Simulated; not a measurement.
# Tl on the Al site in Al₂O₃: how the atoms around it move

Tl on the Al site in Al₂O₃, a crystal with space group R3̄c: neutral, in a supercell of 80 atoms whose total spin moment was set to 2 μB. The atoms were relaxed with PBEsol.

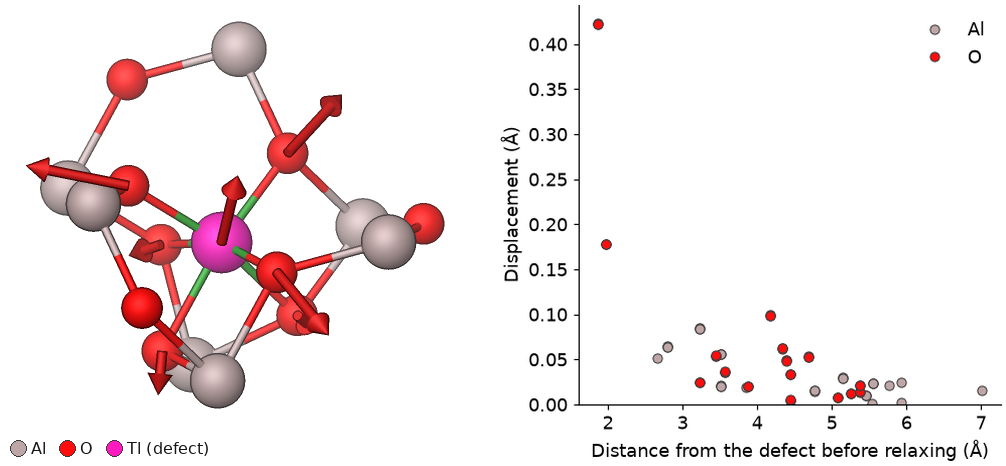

Left: the surroundings of the defect before relaxing, with arrows 4 times as long as the displacements. Right: how far each other atom moves.

The nearest neighbours of the Tl atom are six O. Their distance from it grows from 1.92 to 2.27 Å on average. Tl itself leaves the site's centre by 0.36 Å. The largest displacement of another atom is 0.42 Å; beyond 4.8 Å, half the shortest distance between a defect and its periodic image, no atom moves by more than 0.04 Å.

The run (relaxation of atoms, PBEsol, spin-polarised, Al31TlO48, 80 atoms, k-mesh 1×1×1, cutoff 420 eV) took 3.2 min on 4 threads of Arm Neoverse V1, shared host.
